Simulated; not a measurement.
# Which phonons of W the electrons damp

Tungsten (W), cubic, space group Im3̄m (No. 229), with a = 3.185 Å. Computed with PBE: phonons by linear response on 6 × 6 × 6 wavevectors and couplings interpolated to a 24 × 24 × 24 mesh, at the computed lattice constants. The area of each dot shows the half width of that phonon.

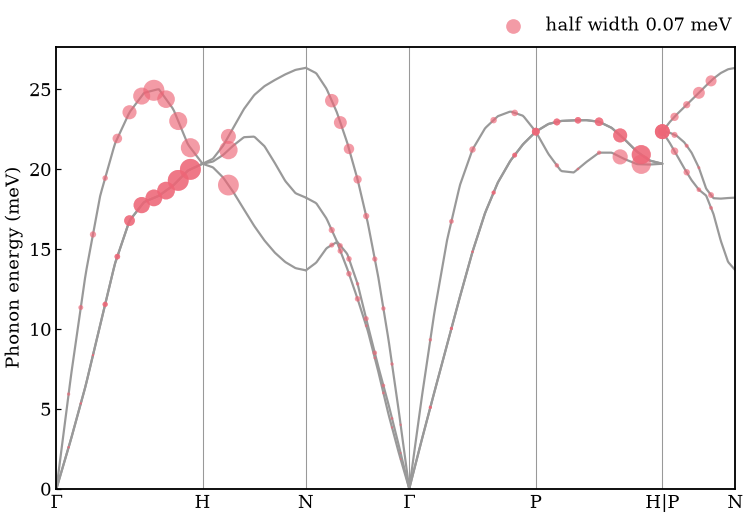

Phonons decay into electron–hole pairs, which gives them a width. The largest half width on these lines is 0.14 meV, for a phonon of 24.9 meV between H and Γ, about 33 % of the way from H. Dots stand at the 38 wavevectors for which widths are at hand; bare stretches of the lines say nothing on damping. Summed over the whole zone the coupling constant is λ = 0.29. Halving the mesh of the coupling within this run changes λ by 6 %, so it is settled no better than that.

Spin–orbit coupling is left out; with W in the crystal it can change these values noticeably.

The run (DFPT phonons and electron-phonon coupling, PBE, W, 1 atom, k-mesh 18×18×18, cutoff 420 eV, q-mesh 6×6×6, dense mesh 24×24×24) took 12 min on 4 threads of Arm Neoverse V2, shared host.
